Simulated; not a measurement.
# Bands by layer and vacuum level of bilayer AlClO

Wanted: the bands by layer, the work function or ionisation potential, and valence spectra of bilayer AlClO.

Main program and level: unnamed code; DFT, LDA, plane-wave PAW, default files, scalar-relativistic.

## Step 1: The starting structure

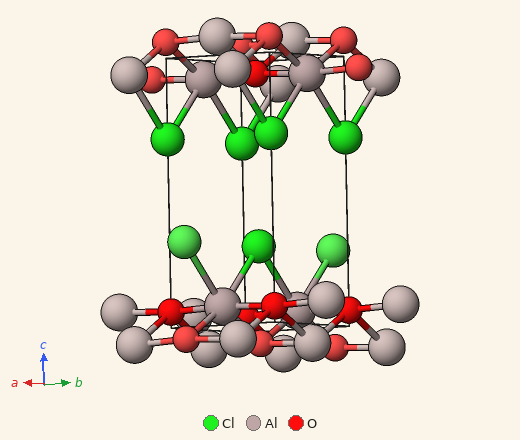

The starting structure, seen from a free direction (chlorine green, aluminium light grey, oxygen red). Some periodic images of atoms are drawn too.

## Step 2: The crystal that the slab is cut from

The crystal itself, as given and without relaxation, is the reference for what the surface changes.

input.yaml

```yaml
crystal:
  lattice:
    - [3.61, 0.0, 0.0]
    - [0.0, 3.62, 0.0]
    - [0.0, 0.0, 7.67]
  atoms:
    - { symbol: Cl, position: [0.0, 0.0, 0.7] }
    - { symbol: Cl, position: [0.5, 0.5, 0.3] }
    - { symbol: Al, position: [0.5, 0.0, 0.93] }
    - { symbol: Al, position: [0.0, 0.5, 0.07] }
    - { symbol: O, position: [0.0, 0.0, 0.06] }
    - { symbol: O, position: [0.5, 0.5, 0.94] }
kpoints:
  mp_grid: { grid: [8, 8, 4] }
scf:
  occupations: { method: fermi_dirac, width: 0.02 }
  n_extra_bands: 12
hamiltonian:
  xc: lda
  pseudopotentials: { kind: paw }
output:
  forces: true
  stress: true
  efg: { contact_densities: true }
  dos:
    projected: true
    de: 0.05
    e_range: [-30, 12]
    nscf_kmesh: { grid: [12, 12, 6] }
```

Started as:

```bash
$ dft run input.yaml --threads 4 --pin off --max-ram 8192MiB --backend cpu --events-out ev --progress --plain --runs-dir out
```

Numbers of over 12 decimals in the logs are rounded to 6 here.

Log:

```text
scf.n_extra_bands = 12 over 16 filled bands (N_el = 32.0): the run solves 28 bands
Engine: dft, x86_64-unknown-linux-gnu
Pseudopotentials: kind: paw
Pseudopotential: Cl, paw, valence charge 7, recommended cutoff 420 eV (normal), Cl.paw
Pseudopotential: Al, paw, valence charge 3, recommended cutoff 420 eV (normal), Al.paw
Pseudopotential: O, paw, valence charge 6, recommended cutoff 420 eV (normal), O.paw
Functional definition: SPW92
  exchange = slater_x
  correlation = pw_c
Crystal: 6 atoms, lattice volume = 100.233 Å³
Basis set: ecut = 420 eV, 1945 PW (Γ)
Bands: 28, of which v1, the nominal top of the filled ones, is band 16 counted from 1 (15 counted from 0)
Symmetry: 8 space group operations
Space group: Pmmn (ITA 59), of the structure as read, at distance tolerance 4.6e-5 Å
k-points: 75 of 256
Non-local potential: Cl, projectors of the file, l = 0: 2, l = 1: 2, l = 2: 2
Non-local potential: Al, projectors of the file, l = 0: 2, l = 1: 2, l = 2: 1
Non-local potential: O, projectors of the file, l = 0: 2, l = 1: 2, l = 2: 1
PAW form: soft (Blöchl's): semilocal exchange-correlation on the pseudo side does not see the compensation charge
PAW frozen core: Cl, regenerated for the run's functional, and the local potential with it (the file was generated under x = pbe(κ = 0.804, μ = 0.219515), c = pbe(β = 0.066725))
PAW frozen core: Al, regenerated for the run's functional, and the local potential with it (the file was generated under x = pbe(κ = 0.804, μ = 0.219515), c = pbe(β = 0.066725))
PAW frozen core: O, regenerated for the run's functional, and the local potential with it (the file was generated under x = pbe(κ = 0.804, μ = 0.219515), c = pbe(β = 0.066725))
PAW one-centre angular grid: Cl, 110 points (default); XC on 64 Gauss nodes
PAW one-centre angular grid: Al, 110 points (default); XC on 64 Gauss nodes
PAW one-centre angular grid: O, 110 points (default); XC on 64 Gauss nodes
Initial density: superposition of atomic densities (neutral atoms: chi_scale 0, normalization atom), corrected by the library's trained network
Initial wavefunctions: pseudopotential atomic-orbital guess
Functional: x = slater, c = lda
SCF iter   1: F=—  HF=-4232.133162 eV  |F-HF|=—  |Δ(HF+E_count)|=         —  Δρ=1.01e-2  dr2=1.01e-1  ethr=1.77e-3  ⟨swp⟩=6.7  Hψ=11818  notcnv=0  defer=39
preconditioner: auto → none  [insulator: Δε(μ)=3.152 eV  Ē_g=15.371 eV  σ=0.020 eV  W_gap=1.00  n_scr=16 (ndim 8)  ℏωp=21.0 eV  f_vac=0.102  D(μ)=0.00/eV (n_scr^D=0)  ε∞_Penn≈2.9]
SCF iter   2: F=—  HF=-4232.105404 eV  |F-HF|=—  |Δ(HF+E_count)|=   2.78e-2  Δρ=4.80e-3  dr2=1.27e-2  ethr=3.17e-4  ⟨swp⟩=2.0  Hψ=4001  notcnv=0  defer=510
SCF iter   3: F=—  HF=-4232.101744 eV  |F-HF|=—  |Δ(HF+E_count)|=   3.66e-3  Δρ=1.68e-3  dr2=1.54e-3  ethr=3.96e-5  ⟨swp⟩=2.0  Hψ=2946  notcnv=0  defer=510
SCF iter   4: F=—  HF=-4232.101425 eV  |F-HF|=—  |Δ(HF+E_count)|=   3.19e-4  Δρ=5.94e-4  dr2=3.61e-4  ethr=4.83e-6  ⟨swp⟩=2.1  Hψ=2480  notcnv=0  defer=510
SCF iter   5: F=—  HF=-4232.101340 eV  |F-HF|=—  |Δ(HF+E_count)|=   8.48e-5  Δρ=1.22e-4  dr2=4.37e-5  ethr=1.13e-6  ⟨swp⟩=2.8  Hψ=2549  notcnv=0  defer=510
SCF iter   6: F=—  HF=-4232.101330 eV  |F-HF|=—  |Δ(HF+E_count)|=   9.88e-6  Δρ=3.76e-5  dr2=1.94e-6  ethr=1.37e-7  ⟨swp⟩=2.0  Hψ=1971  notcnv=0  defer=510
SCF iter   7: F=—  HF=-4232.101330 eV  |F-HF|=—  |Δ(HF+E_count)|=   2.34e-7  Δρ=9.12e-6  dr2=2.81e-7  ethr=6.06e-9  ⟨swp⟩=2.7  Hψ=2822  notcnv=0  defer=510
SCF iter   8: F=-4232.101330 eV  HF=-4232.101330 eV  |F-HF|=2.17e-8  |Δ(HF+E_count)|=   6.50e-8  Δρ=2.96e-6  dr2=2.48e-8  ethr=3.13e-10  ⟨swp⟩=10.3  Hψ=10287  notcnv=0
SCF 1 converged in 8 iterations: F = -4232.101330 eV  dr2 = 2.48e-8
  greatest PAW one-centre occupation: 0.898 electrons in one spin orbital (limit 2), on the Cl atom at site 1 (counted from 0), in its partial waves of l = 0
NSCF: frozen V_eff on 196 k-points
SCF converged after 8 iterations
Free energy (F): -4232.101330 eV
Harris-Foulkes:  -4232.101330 eV  (|F-HF|=2.17e-8)
Internal energy: -4232.101330 eV  (E = F + TS)
E sigma→0 (E₀):  -4232.101330 eV
Fermi energy:    4.634975 eV
--- Per-component energies (eV) ---
  E_band       = -113.646206
  E_kinetic    = 724.291707
  E_local      = -1874.205868  (includes V_loc(G=0)·N_el)
  E_nonlocal   = 178.350732
  E_hartree    = 712.971646
  E_xc         = -436.769729
  E_vxc        = -489.866046  (∫ρ·V_xc dr)
  E_paw        = -2431.311534  (= ΣΔE_a)
  E_vpaw       = -78.162815  (= ΣTr[D̂ρ^β])
  E_aug_tail   = 0.005302  (compensation charges beyond the density's cutoff)
  E_ewald      = -1106.119845
  E_core_change = 0.686260  (= ΣΔE_core)
  E_smearing   = -0.000000  (= −TS)
  E_closure    = 0.000000  (closes the sum)
  Σ components = -4232.101330   (vs F -4232.101330, Δ=0.00e0)
--- Forces (eV/Å), atoms counted from 1 ---
  atom   1  Cl     0.00000000     0.00000000     0.74643621
  atom   2  Cl     0.00000000    -0.00000000    -0.74643621
  atom   3  Al     0.00000000    -0.00000000    -2.69195112
  atom   4  Al     0.00000000     0.00000000     2.69195112
  atom   5  O      0.00000000    -0.00000000    -0.77760541
  atom   6  O      0.00000000     0.00000000     0.77760541
  max |Σ_I F_I| component: 0.00e0 eV/Å
--- Stress (GPa, compression-positive) ---
      -19.071091       0.000000      -0.000000
        0.000000      -1.193745      -0.000000
       -0.000000      -0.000000      -2.997760
  P = ⅓ Tr σ = -7.7542 GPa (-77.542 kbar)
--- PAW observables at the nuclei: V_zz in 10²¹ V/m², potentials from the cell's mean, atoms counted from 1 ---
  atom   1  Cl V_zz =   -10.375971   η = 0.8218   by run symmetry: allowed
            electrostatic potential = -1774.714999 V   contact ρ = 23906.827918 e/Å³
  atom   2  Cl V_zz =   -10.375971   η = 0.8218   by run symmetry: allowed
            electrostatic potential = -1774.714999 V   contact ρ = 23906.827918 e/Å³
  atom   3  Al V_zz =    -4.272425   η = 0.5394   by run symmetry: allowed
            electrostatic potential = -1223.505056 V   contact ρ = 9978.416828 e/Å³
  atom   4  Al V_zz =    -4.272425   η = 0.5394   by run symmetry: allowed
            electrostatic potential = -1223.505056 V   contact ρ = 9978.416828 e/Å³
  atom   5  O  V_zz =    -7.915201   η = 0.0614   by run symmetry: allowed
            electrostatic potential = -617.658738 V   contact ρ = 2123.196308 e/Å³
  atom   6  O  V_zz =    -7.915201   η = 0.0614   by run symmetry: allowed
            electrostatic potential = -617.658738 V   contact ρ = 2123.196308 e/Å³
--- Band table (eV; the first three rows and the last of 75) ---
  k-point 0: bands = [... 12 lower, 2.0997, 2.6688, 2.7835, 2.7853, 6.2594, 6.6522, 9.6278, 9.8099, ... 8 higher]
  k-point 1: bands = [... 12 lower, 2.1748, 2.3843, 2.6840, 2.8889, 6.4874, 6.6646, 9.4646, 9.7044, ... 8 higher]
  k-point 2: bands = [... 12 lower, 1.9996, 2.2209, 2.6436, 2.9335, 6.6472, 6.7577, 9.2342, 9.6444, ... 8 higher]
  k-point 74: bands = [... 12 lower, 1.7692, 1.7692, 2.0291, 2.0291, 9.3714, 9.3714, 10.5778, 10.5778, ... 8 higher]
```

Run time: 6.7 s. Hardware: 4 threads of AMD EPYC 7B13 (Zen 3), shared host; peak memory 0.55 GiB; 25 s of CPU time.

Numbers from this step:

```yaml
free_energy: -4232.1013 eV
fermi_energy: 4.635 eV
symmetry_operations: 8
pressure: -7.754 GPa
gap_on_the_k_mesh: 3.288 eV
zero_of_energy: valence-band maximum
share_of_occupied_states_in_no_projected_shell: 0.0078 of the occupied states in the window
```

The spectra weight each projected shell by its atomic cross section (Dirac–Hartree–Slater) and angular factor, for linear light with the analyser at 0° from the polarisation. Broadening, on top of any smearing of the DOS itself: a Gaussian of 0.45 eV and a Lorentzian of 0.1 eV plus 0 times the binding energy (full widths), Fermi edge at 300 K. Curves are cut 10 eV under the photon energy, above any shell that the free atom's threshold puts out of reach, or at the lower edge of the window: 11.2 eV at 21.2 eV, 21.6 eV at 100 eV, 21.6 eV at 1486.7 eV and 21.6 eV at 5950 eV. Dipole terms alone, which is rough above 3 keV; no background, satellites or final-state effects.

How the area divides among the shells (%):

| shell | 21.2 eV | 100 eV | 1486.7 eV | 5950 eV |
| --- | --- | --- | --- | --- |
| Cl 3s | 0.0 | 9.4 | 40.5 | 63.8 |
| Cl 3p | 61.2 | 24.6 | 26.0 | 8.6 |
| Al 3s | 0.3 | 1.1 | 3.3 | 4.1 |
| Al 3p | 0.1 | 1.7 | 0.6 | 0.1 |
| O 2s | 0.0 | 16.3 | 26.9 | 22.9 |
| O 2p | 38.4 | 46.8 | 2.9 | 0.5 |

[end of part 1 of 4]

[Logs are printed without paths, hosts, clocks, repeated set-up lines and the standing remarks that a program may print on its own settings, such as how far it seeks lower states.]

[Hosts, paths, dates, database ids (printed as entryN), source tags and the programs' standing remarks are cut or masked in the printed files.]

[Maps of the electrostatic potential energy from the program leave out the sawtooth potential of an applied field or a dipole correction, so their vacuum need not be flat; work functions include it.]
